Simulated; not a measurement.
# Vibrational spectrum of crystalline Si

Si, cubic, space group Fd3̄m (No. 227), a = 5.394 Å. Frequencies computed with LDA from force constants that density-functional perturbation theory gave on 4 × 4 × 4 wavevectors (a plane-wave cutoff of 435 eV and 12 × 12 × 12 k-points).

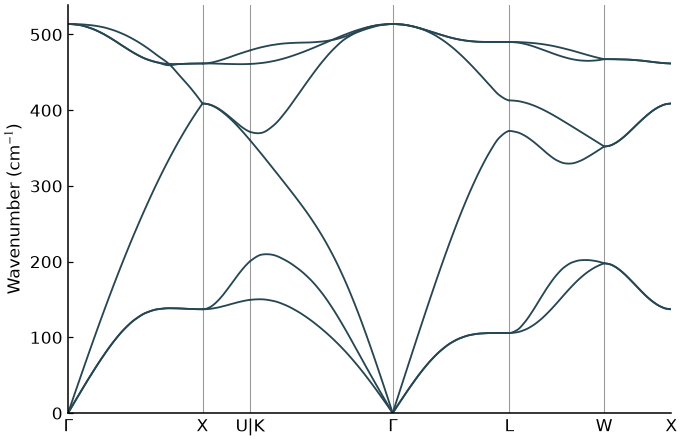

Six branches are drawn, three for each of the two atoms of the primitive cell. The top of the dispersion is 514 cm⁻¹, reached at Γ. Along Γ–X, for example, the two lowest branches coincide: they are the transverse acoustic pair, which reaches 137 cm⁻¹ at X. The slopes of the acoustic branches next to Γ give speeds of sound towards X of 4.8 km/s for the two transverse waves and 8.3 km/s for the longitudinal one.

The crystal structure behind this run, an ordinary form of Si, was measured under non-ambient conditions.

Cost of the run (DFPT phonons, LDA, Si, 2 atoms, k-mesh 12×12×12, cutoff 435.4 eV, q-mesh 4×4×4): 52 s of wall time on 4 threads of Arm Neoverse V1, shared host.
